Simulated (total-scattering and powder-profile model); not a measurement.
# How small particles of Mg₆VH₁₆ scatter

Mg₆VH₁₆ in the cubic space group Fm3̄m, a = 9.394 Å (computed by DFT). The scattering of X-rays by spheres cut from this crystal, 1.6, 2 and 2.4 nm across, was summed over all pairs of atoms (Debye's formula). The particles keep the crystal's positions; real surfaces would relax.

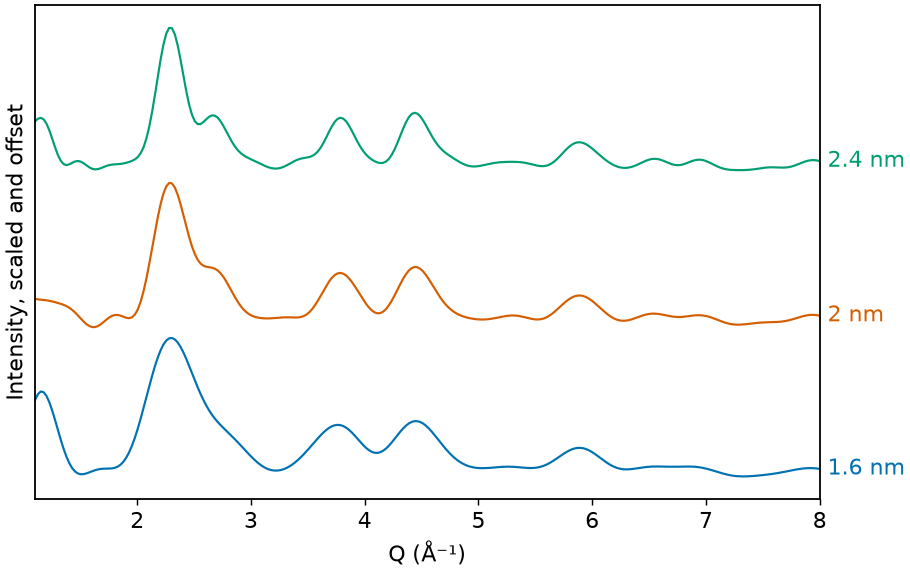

The strongest peak of the largest particle stands at 2.28 Å⁻¹. Its width at half height, counted from the valleys beside it, shrinks from 0.54 Å⁻¹ at 1.6 nm to 0.26 Å⁻¹ at 2.4 nm. A sphere of diameter D gives peaks about 7/D wide, 0.29 Å⁻¹ for 2.4 nm. The smallest particle has only 233 atoms, the largest 859. With so few, the lines of the crystal become broad humps. The structure is taken as given: this run doesn't tell whether it is the form that the compound takes at room conditions.
